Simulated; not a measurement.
# CH₃+ (triplet): correlated methods under varied settings at distance C1–H3 = 1.462 Å

What do other methods and options give for CH₃+ (triplet) at this geometry, and how long do they take?

Computed with an electronic-structure code, Gaussian basis. Level: the settings change from run to run.

14 further runs of the same task are left out: 11 that didn't finish, 3 set aside as unsound or not needed.

## (1) What is computed

The geometry derives from a PBE0/def2-TZVP stationary point (not a proven minimum). One bond is set to the value named and the two fragments are kept rigid.

4 atoms, charge 1, spin multiplicity 3.

Atoms are counted from 1 here; the program's logs count them from 0.

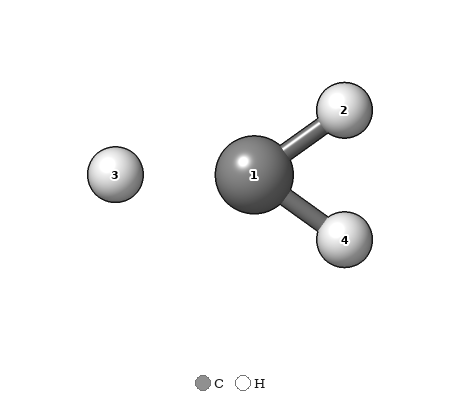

The geometry (carbon grey, hydrogen white); atoms are numbered from 1 in the order of the file.

## (2) BCCD(T) on UHF/def2-SVP

in.yaml reads:

```yaml
crystal:
  periodic: [false, false, false]
  atoms:
    - {symbol: C, position_ang: [0.000000, 0.000000, 0.029369]}
    - {symbol: H, position_ang: [0.000000, 0.683459, -0.920666]}
    - {symbol: H, position_ang: [0.000000, 0.000000, 1.491369]}
    - {symbol: H, position_ang: [0.000000, -0.683459, -0.920666]}
basis:
  gaussian: {orbitals: def2-SVP, point_charges: [{charge: 1.00, position_ang: [4.423, 0.518, -0.823]}]}
total_charge: 1
magnetization: {spin_polarized: true, initial_magnetization: 2}
correlation: {method: bccd_t, electrons: outside_noble_gas}
scf: {lower_state_search: off}
```

The run is started by

```bash
$ dft run in.yaml --threads 1 --pin off --events-out ev --progress --plain --max-ram 2393MiB
```

The log of the run:

```text
Functional definition: HF
  name "HF"
  cite "Fock, Z. Phys. 61, 126 (1930) doi:10.1007/BF01340294"
  parent pbe
  exchange = exact_x
  correlation = 0
these checks for a lower state are left out or cut short: stability, starts, cluster_reference, orbital_swaps, neighbouring_geometries, increment
307 factors; integrals over basis functions are off by at most 1.3e-3 eV
mean field evaluation 1: about -1057.6503 eV, gradient 1.2e1 eV
mean field evaluation 2: about -1057.6516 eV, gradient 1.2e1 eV
mean field evaluation 4: about -1058.6516 eV, gradient 1.4e0 eV
mean field evaluation 8: about -1058.7233 eV, gradient 6.3e-2 eV
mean field -1058.72338151 eV, -38.9073666418 hartree, gradient 1.8e-6 eV, S^2 2.078549; 0 other end points of the search recorded, 0 dependent functions left out
1 core orbitals not correlated: weight in the atoms' cores, before any rotation towards them, 1.000 or more for the frozen orbitals, at most 0.000 for the correlated occupied ones
reference -1058.72338151 eV, -38.9073666418 hartree; 4, 2 occupied and 24, 26 virtual orbitals, 307 factors
second order -2.69206635 eV of doubles, -0.00000000 eV of singles
cycle   1  -3.13504215 eV  change   -4.4e-1 eV  update   4.9e-2
cycle   2  -3.32072436 eV  change   -1.9e-1 eV  update   2.6e-2
cycle   3  -3.35344146 eV  change   -3.3e-2 eV  update   1.4e-2
cycle   4  -3.35542012 eV  change   -2.0e-3 eV  update   5.5e-3
cycle   5  -3.35646347 eV  change   -1.0e-3 eV  update   1.7e-3
cycle   6  -3.35703545 eV  change   -5.7e-4 eV  update   6.6e-4
cycle   7  -3.35743218 eV  change   -4.0e-4 eV  update   2.5e-4
cycle   8  -3.35749917 eV  change   -6.7e-5 eV  update   7.6e-5
cycle   9  -3.35754040 eV  change   -4.1e-5 eV  update   2.3e-5
cycle  10  -3.35755251 eV  change   -1.2e-5 eV  update   7.0e-6
cycle  11  -3.35755305 eV  change   -5.5e-7 eV  update   3.0e-6
perturbative correction -0.07517898 eV, -0.0027627765 hartree
Total energy: -1062.15611354 eV, -39.0335172172 hartree
Checks for a lower state left out: stability, starts, cluster_reference, orbital_swaps, neighbouring_geometries, increment
```

It took 0.36 s on 1 thread of Intel Xeon Platinum 8488C, shared host.

From the report: ⟨S²⟩ of the determinant 2.079 (pure triplet: 2.00); correlation -3.4327 eV; largest double amplitude 0.07.

## (3) CCSD(T)/cc-pVDZ

Edit in.yaml of step 2 so:

```diff
@@ -8,6 +8,7 @@
 basis:
-  gaussian: {orbitals: def2-SVP, point_charges: [{charge: 1.00, position_ang: [4.423, 0.518, -0.823]}]}
+  gaussian: {orbitals: cc-pVDZ, fitting: {mean_field: def2-universal-jkfit}}
 total_charge: 1
 magnetization: {spin_polarized: true, initial_magnetization: 2}
-correlation: {method: bccd_t, electrons: outside_noble_gas}
+hamiltonian: {xc: {name: B3LYP}}
+correlation: {method: ccsd_t, electrons: outside_noble_gas}
 scf: {lower_state_search: off}
```

The command is unchanged.

The log of the run:

```text
Functional definition: B3LYP
  name "B3LYP"
  cite "Stephens, Devlin, Chabalowski & Frisch, J. Phys. Chem. 98, 11623 (1994) doi:10.1021/j100096a001"
  cite "Becke, Phys. Rev. A 38, 3098 (1988) doi:10.1103/PhysRevA.38.3098"
  cite "Lee, Yang & Parr, Phys. Rev. B 37, 785 (1988) doi:10.1103/PhysRevB.37.785"
  cite "Vosko, Wilk & Nusair, Can. J. Phys. 58, 1200 (1980) doi:10.1139/p80-159"
  parameter a0 = 0.2
  parameter ax = 0.72
  parameter ac = 0.81
  exchange = (1 - a0 - ax)*slater_x + ax*b88_x + a0*exact_x
  correlation = (1 - ac)*vwn_rpa_c + ac*lyp_c
these checks for a lower state are left out or cut short: stability, starts, cluster_reference, orbital_swaps, neighbouring_geometries, increment
129 factors; integrals over basis functions are off by at most 4.6e-1 eV
mean field evaluation 1: about -1065.3783 eV, gradient 2.6e1 eV
mean field evaluation 2: about -1065.3818 eV, gradient 2.6e1 eV
mean field evaluation 4: about -1069.3327 eV, gradient 9.8e-1 eV
mean field evaluation 8: about -1069.3469 eV, gradient 4.3e-2 eV
mean field -1069.34698499 eV, -39.2977768690 hartree, gradient 9.8e-6 eV, S^2 2.019006; 0 other end points of the search recorded, 0 dependent functions left out
1 core orbitals not correlated: weight in the atoms' cores, before any rotation towards them, 1.000 or more for the frozen orbitals, at most 0.000 for the correlated occupied ones
reference -1062.50287043 eV, -39.0462602979 hartree; 4, 2 occupied and 24, 26 virtual orbitals, 129 factors
second order -2.86762598 eV of doubles, -0.09427475 eV of singles
cycle   1  -3.39176145 eV  change   -4.3e-1 eV  update   4.4e-2
cycle   2  -3.54234702 eV  change   -1.5e-1 eV  update   1.8e-2
cycle   3  -3.55948885 eV  change   -1.7e-2 eV  update   8.0e-3
cycle   4  -3.56579189 eV  change   -6.3e-3 eV  update   4.0e-3
cycle   5  -3.56701537 eV  change   -1.2e-3 eV  update   1.4e-3
cycle   6  -3.56740357 eV  change   -3.9e-4 eV  update   4.7e-4
cycle   7  -3.56745268 eV  change   -4.9e-5 eV  update   1.3e-4
cycle   8  -3.56741203 eV  change    4.1e-5 eV  update   3.6e-5
cycle   9  -3.56741538 eV  change   -3.4e-6 eV  update   1.2e-5
cycle  10  -3.56741753 eV  change   -2.1e-6 eV  update   3.3e-6
perturbative correction -0.07534423 eV, -0.0027688495 hartree
Total energy: -1066.14563219 eV, -39.1801293234 hartree
Checks for a lower state left out: stability, starts, cluster_reference, orbital_swaps, neighbouring_geometries, increment
```

Run time: 0.39 s. Hardware: 1 thread of Intel Xeon Platinum 8488C, shared host.

From the report: ⟨S²⟩ of the determinant 2.019 (pure triplet: 2.00); correlation -3.6428 eV; T1 0.010; largest double amplitude 0.08. The orbitals are Kohn-Sham ones, so correlation energy and T1 don't compare with those on Hartree-Fock orbitals.

## (4) NEVPT2(4,8)/6-31G

in.yaml reads:

```yaml
crystal:
  periodic: [false, false, false]
  atoms:
    - {symbol: C, position_ang: [0.000000, 0.000000, 0.029369]}
    - {symbol: H, position_ang: [0.000000, 0.683459, -0.920666]}
    - {symbol: H, position_ang: [0.000000, 0.000000, 1.491369]}
    - {symbol: H, position_ang: [0.000000, -0.683459, -0.920666]}
basis:
  gaussian: {orbitals: 6-31G}
total_charge: 1
magnetization: {spin_polarized: false, initial_magnetization: 2}
correlation: {method: sc_nevpt2, electrons: all, active_space: {window: {electrons: 4, orbitals: 8}}}
scf: {lower_state_search: full}
output: {forces: true}
```

Launched as before.

The log of the run:

```text
Functional definition: HF
  name "HF"
  cite "Fock, Z. Phys. 61, 126 (1930) doi:10.1007/BF01340294"
  parent pbe
  exchange = exact_x
  correlation = 0
223 factors; integrals over basis functions are off by at most 3.5e-4 eV
mean field evaluation 1: about -1060.8029 eV, gradient 1.4e1 eV
mean field evaluation 2: about -1060.8039 eV, gradient 1.4e1 eV
mean field evaluation 4: about -1061.5052 eV, gradient 1.1e0 eV
mean field evaluation 8: about -1061.5102 eV, gradient 1.7e-4 eV
mean field evaluation 16: about -1054.8147 eV, gradient 2.7e1 eV
mean field evaluation 32: about -1060.0784 eV, gradient 1.5e1 eV
mean field evaluation 64: about -1061.5102 eV, gradient 2.5e-6 eV
mean field -1061.51018003 eV, -39.0097795986 hartree, gradient 2.5e-6 eV, S^2 2.000000; 4 other end points of the search recorded, 0 dependent functions left out
reference -1061.51018003 eV, -39.0097795986 hartree; 5, 3 occupied and 10, 12 virtual orbitals, 223 factors
state -1062.86285134 eV, -39.0594893525 hartree
state -1062.86285134 eV, -39.0594893525 hartree; corrected -1063.75047989 eV, -39.0921091002 hartree
the calculation of the forces begins
WARN: the results are in doubt because the forces break the atoms' symmetry
Total energy: -1063.75047989 eV, -39.0921091002 hartree
Atom 0 at     0.000000     0.000000     0.029369 Å, force     0.000000    -0.011117     4.525978 eV/Å
Atom 1 at     0.000000     0.683459    -0.920666 Å, force     0.000000     0.405379     0.084911 eV/Å
Atom 2 at     0.000000     0.000000     1.491369 Å, force    -0.000000     0.000365    -4.709966 eV/Å
Atom 3 at     0.000000    -0.683459    -0.920666 Å, force    -0.000000    -0.394626     0.099076 eV/Å
Dipole moment:     0.000000     0.003811    -0.219876 e Å
In doubt: the forces break the atoms' symmetry
```

It took 2.7 s on 1 thread of Intel Xeon Platinum 8488C, shared host.

From the report: 384 determinants; active occupations 1.92, 1.00, 1.00, 0.07, 0.01, 0.00, 0.00, 0.00. The program marks this result as in doubt; its last lines say why.

## (5) BCCD(T)/def2-TZVP

in.yaml reads:

```yaml
crystal:
  periodic: [false, false, false]
  atoms:
    - {symbol: C, position_ang: [0.000000, 0.000000, 0.029369]}
    - {symbol: H, position_ang: [0.000000, 0.683459, -0.920666]}
    - {symbol: H, position_ang: [0.000000, 0.000000, 1.491369]}
    - {symbol: H, position_ang: [0.000000, -0.683459, -0.920666]}
basis:
  gaussian: {orbitals: def2-TZVP}
total_charge: 1
magnetization: {spin_polarized: false, initial_magnetization: 2}
hamiltonian: {xc: {name: PBE0}}
correlation: {method: bccd_t, electrons: valence, diis_vectors: 12}
```

The command is unchanged.

The log of the run:

```text
Functional definition: PBE0
  name "PBE0"
  cite "Adamo & Barone, J. Chem. Phys. 110, 6158 (1999) doi:10.1063/1.478522"
  cite "Perdew, Burke & Ernzerhof, Phys. Rev. Lett. 77, 3865 (1996) doi:10.1103/PhysRevLett.77.3865"
  parent pbe
  parameter a = 0.25
  parameter kappa = 0.804
  parameter beta = 0.06672455060314922
  exchange = (1 - a)*pbe_x(kappa = kappa, mu = beta*pi^2/3) + a*exact_x
  correlation = pbe_c(beta = beta)
349 factors; integrals over basis functions are off by at most 1.1e-3 eV
mean field evaluation 1: about -1064.2434 eV, gradient 3.6e1 eV
mean field evaluation 2: about -1064.2459 eV, gradient 3.6e1 eV
mean field evaluation 4: about -1068.0378 eV, gradient 2.0e0 eV
mean field evaluation 8: about -1068.0524 eV, gradient 4.8e-2 eV
mean field -1068.05243611 eV, -39.2502030751 hartree, gradient 9.9e-6 eV, S^2 2.000000; 0 other end points of the search recorded, 0 dependent functions left out
mean field evaluation 16: about -1061.6445 eV, gradient 1.4e1 eV
1 core orbitals not correlated: weight in the atoms' cores, before any rotation towards them, 1.000 or more for the frozen orbitals, at most 0.000 for the correlated occupied ones
reference -1062.52666689 eV, -39.0471348017 hartree; 4, 2 occupied and 44, 46 virtual orbitals, 349 factors
second order -3.45528118 eV of doubles, -0.18730652 eV of singles
cycle   1  -4.07041752 eV  change   -4.3e-1 eV  update   5.0e-2
cycle   2  -4.22421970 eV  change   -1.5e-1 eV  update   2.2e-2
cycle   3  -4.24330212 eV  change   -1.9e-2 eV  update   9.1e-3
cycle   4  -4.24001650 eV  change    3.3e-3 eV  update   4.0e-3
cycle   5  -4.24006798 eV  change   -5.1e-5 eV  update   1.3e-3
cycle   6  -4.24002485 eV  change    4.3e-5 eV  update   4.5e-4
cycle   7  -4.24052367 eV  change   -5.0e-4 eV  update   2.3e-4
cycle   8  -4.24065908 eV  change   -1.4e-4 eV  update   9.8e-5
cycle   9  -4.24072047 eV  change   -6.1e-5 eV  update   2.9e-5
cycle  10  -4.24073588 eV  change   -1.5e-5 eV  update   7.8e-6
cycle  11  -4.24073612 eV  change   -2.4e-7 eV  update   2.3e-6
perturbative correction -0.11501880 eV, -0.0042268628 hartree
Total energy: -1066.88242180 eV, -39.2072058424 hartree
```

Run time: 1.2 s. Hardware: 1 thread of Intel Xeon Platinum 8488C, shared host.

From the report: correlation -4.3558 eV; largest double amplitude 0.07.

## (6) CCSD on ROHF/aug-cc-pVDZ

Edit in.yaml of step 5 so:

```diff
@@ -8,6 +8,6 @@
 basis:
-  gaussian: {orbitals: def2-TZVP}
+  gaussian: {orbitals: aug-cc-pVDZ, point_charges: [{charge: -1.00, position_ang: [3.094, -0.275, -0.022]}]}
 total_charge: 1
 magnetization: {spin_polarized: false, initial_magnetization: 2}
-hamiltonian: {xc: {name: PBE0}}
-correlation: {method: bccd_t, electrons: valence, diis_vectors: 12}
+correlation: {method: ccsd, electrons: outside_noble_gas}
+scf: {lower_state_search: off}
```

Same command.

The log of the run:

```text
Functional definition: HF
  name "HF"
  cite "Fock, Z. Phys. 61, 126 (1930) doi:10.1007/BF01340294"
  parent pbe
  exchange = exact_x
  correlation = 0
these checks for a lower state are left out or cut short: stability, starts, cluster_reference, orbital_swaps, neighbouring_geometries, increment
491 factors; integrals over basis functions are off by at most 1.1e-3 eV
mean field evaluation 1: about -1065.6459 eV, gradient 1.7e1 eV
mean field evaluation 2: about -1065.6460 eV, gradient 1.7e1 eV
mean field evaluation 4: about -1066.6712 eV, gradient 1.4e0 eV
mean field evaluation 8: about -1066.6804 eV, gradient 4.6e-4 eV
mean field -1066.68039337 eV, -39.1997814345 hartree, gradient 1.2e-6 eV, S^2 2.000000; 0 other end points of the search recorded, 0 dependent functions left out
1 core orbitals not correlated: weight in the atoms' cores, before any rotation towards them, 1.000 or more for the frozen orbitals, at most 0.000 for the correlated occupied ones
reference -1066.68039337 eV, -39.1997814345 hartree; 4, 2 occupied and 45, 47 virtual orbitals, 491 factors
second order -2.97765985 eV of doubles, -0.11905234 eV of singles
cycle   1  -3.59115143 eV  change   -4.9e-1 eV  update   5.2e-2
cycle   2  -3.78931103 eV  change   -2.0e-1 eV  update   2.3e-2
cycle   3  -3.80594603 eV  change   -1.7e-2 eV  update   8.0e-3
cycle   4  -3.80841175 eV  change   -2.5e-3 eV  update   3.1e-3
cycle   5  -3.80874771 eV  change   -3.4e-4 eV  update   1.4e-3
cycle   6  -3.80935283 eV  change   -6.1e-4 eV  update   7.2e-4
cycle   7  -3.80970456 eV  change   -3.5e-4 eV  update   2.8e-4
cycle   8  -3.80968963 eV  change    1.5e-5 eV  update   7.3e-5
cycle   9  -3.80969990 eV  change   -1.0e-5 eV  update   2.2e-5
cycle  10  -3.80970850 eV  change   -8.6e-6 eV  update   6.1e-6
cycle  11  -3.80970864 eV  change   -1.4e-7 eV  update   2.1e-6
Total energy: -1070.49010201 eV, -39.3397856447 hartree
Checks for a lower state left out: stability, starts, cluster_reference, orbital_swaps, neighbouring_geometries, increment
```

Run time: 0.63 s. Hardware: 1 thread of Intel Xeon Platinum 8488C, shared host.

From the report: correlation -3.8097 eV; T1 0.030; largest double amplitude 0.05.

## (7) BCCD on ROHF/cc-pVDZ

in.yaml reads:

```yaml
crystal:
  periodic: [false, false, false]
  atoms:
    - {symbol: C, position_ang: [0.000000, 0.000000, 0.029369]}
    - {symbol: H, position_ang: [0.000000, 0.683459, -0.920666]}
    - {symbol: H, position_ang: [0.000000, 0.000000, 1.491369]}
    - {symbol: H, position_ang: [0.000000, -0.683459, -0.920666]}
basis:
  gaussian: {orbitals: cc-pVDZ}
total_charge: 1
magnetization: {spin_polarized: false, initial_magnetization: 2}
correlation: {method: bccd, electrons: outside_noble_gas}
output: {forces: true}
```

Launched as before.

The log of the run:

```text
Functional definition: HF
  name "HF"
  cite "Fock, Z. Phys. 61, 126 (1930) doi:10.1007/BF01340294"
  parent pbe
  exchange = exact_x
  correlation = 0
262 factors; integrals over basis functions are off by at most 1.9e-3 eV
mean field evaluation 1: about -1061.5919 eV, gradient 1.5e1 eV
mean field evaluation 2: about -1061.5924 eV, gradient 1.5e1 eV
mean field evaluation 4: about -1062.3688 eV, gradient 1.2e0 eV
mean field evaluation 8: about -1062.3752 eV, gradient 9.5e-5 eV
mean field evaluation 16: about -1062.3752 eV, gradient 2.0e-6 eV
mean field evaluation 32: about -1059.5021 eV, gradient 4.9e-3 eV
mean field -1062.37519447 eV, -39.0415682929 hartree, gradient 2.0e-6 eV, S^2 2.000000; 1 other end points of the search recorded, 0 dependent functions left out
determinant -1062.37519447 eV, -39.0415682929 hartree, with singles and doubles -1066.09443874 eV, -39.1782479990 hartree
determinant -1059.50211287 eV, -38.9359844917 hartree, with singles and doubles -1063.06563720 eV, -39.0669415953 hartree
1 core orbitals not correlated: weight in the atoms' cores, before any rotation towards them, 1.000 or more for the frozen orbitals, at most 0.000 for the correlated occupied ones
reference -1062.37519447 eV, -39.0415682929 hartree; 4, 2 occupied and 24, 26 virtual orbitals, 262 factors
second order -2.89036471 eV of doubles, -0.11611637 eV of singles
cycle   1  -3.70313284 eV  change   -1.6e-1 eV  update   1.7e-2
cycle   2  -3.70922861 eV  change   -6.1e-3 eV  update   5.8e-3
cycle   3  -3.71052856 eV  change   -1.3e-3 eV  update   2.7e-3
cycle   4  -3.71038755 eV  change    1.4e-4 eV  update   1.1e-3
cycle   5  -3.70998633 eV  change    4.0e-4 eV  update   3.7e-4
cycle   6  -3.70986566 eV  change    1.2e-4 eV  update   1.1e-4
cycle   7  -3.70981206 eV  change    5.4e-5 eV  update   4.2e-5
cycle   8  -3.70977314 eV  change    3.9e-5 eV  update   2.1e-5
cycle   9  -3.70975486 eV  change    1.8e-5 eV  update   8.7e-6
cycle  10  -3.70975183 eV  change    3.0e-6 eV  update   2.4e-6
cycle  11  -3.70975146 eV  change    3.8e-7 eV  update   6.3e-7
the calculation of the forces begins
Total energy: -1066.08494592 eV, -39.1778991443 hartree
Atom 0 at     0.000000     0.000000     0.029369 Å, force     0.000000     0.000000     5.482191 eV/Å
Atom 1 at     0.000000     0.683459    -0.920666 Å, force     0.000000     0.126419    -0.260832 eV/Å
Atom 2 at     0.000000     0.000000     1.491369 Å, force    -0.000000     0.000000    -4.960527 eV/Å
Atom 3 at     0.000000    -0.683459    -0.920666 Å, force     0.000000    -0.126419    -0.260832 eV/Å
Dipole moment:    -0.000000    -0.000000    -0.145817 e Å
```

It took 0.84 s on 1 thread of Intel Xeon Platinum 8488C, shared host.

From the report: correlation -3.7098 eV; largest double amplitude 0.08.

## (8) NEVPT2(4,5)/6-31G

Edit in.yaml of step 7 so:

```diff
@@ -8,6 +8,5 @@
 basis:
-  gaussian: {orbitals: cc-pVDZ}
+  gaussian: {orbitals: 6-31G}
 total_charge: 1
 magnetization: {spin_polarized: false, initial_magnetization: 2}
-correlation: {method: bccd, electrons: outside_noble_gas}
-output: {forces: true}
+correlation: {method: sc_nevpt2, electrons: outside_noble_gas, active_space: {window: {electrons: 4, orbitals: 5}}}
```

Launched as before.

The log of the run:

```text
Functional definition: HF
  name "HF"
  cite "Fock, Z. Phys. 61, 126 (1930) doi:10.1007/BF01340294"
  parent pbe
  exchange = exact_x
  correlation = 0
223 factors; integrals over basis functions are off by at most 3.5e-4 eV
mean field evaluation 1: about -1060.8029 eV, gradient 1.4e1 eV
mean field evaluation 2: about -1060.8039 eV, gradient 1.4e1 eV
mean field evaluation 4: about -1061.5052 eV, gradient 1.1e0 eV
mean field evaluation 8: about -1061.5102 eV, gradient 1.7e-4 eV
mean field -1061.51018003 eV, -39.0097795986 hartree, gradient 2.5e-6 eV, S^2 2.000000; 0 other end points of the search recorded, 0 dependent functions left out
reference -1061.51018003 eV, -39.0097795986 hartree; 5, 3 occupied and 10, 12 virtual orbitals, 223 factors
state -1062.51704899 eV, -39.0467813503 hartree
state -1062.51704899 eV, -39.0467813503 hartree; corrected -1063.70638896 eV, -39.0904887882 hartree
state -1062.51687001 eV, -39.0467747731 hartree
state -1062.51687001 eV, -39.0467747731 hartree; corrected -1063.67765571 eV, -39.0894328607 hartree
state -1062.51704899 eV, -39.0467813503 hartree; corrected -1063.70638896 eV, -39.0904887882 hartree
Total energy: -1063.70638896 eV, -39.0904887882 hartree
```

It took 0.33 s on 1 thread of Intel Xeon Platinum 8488C, shared host.

From the report: 24 determinants; active occupations 1.93, 1.00, 1.00, 0.07, 0.00.

[end of part 1 of 2]
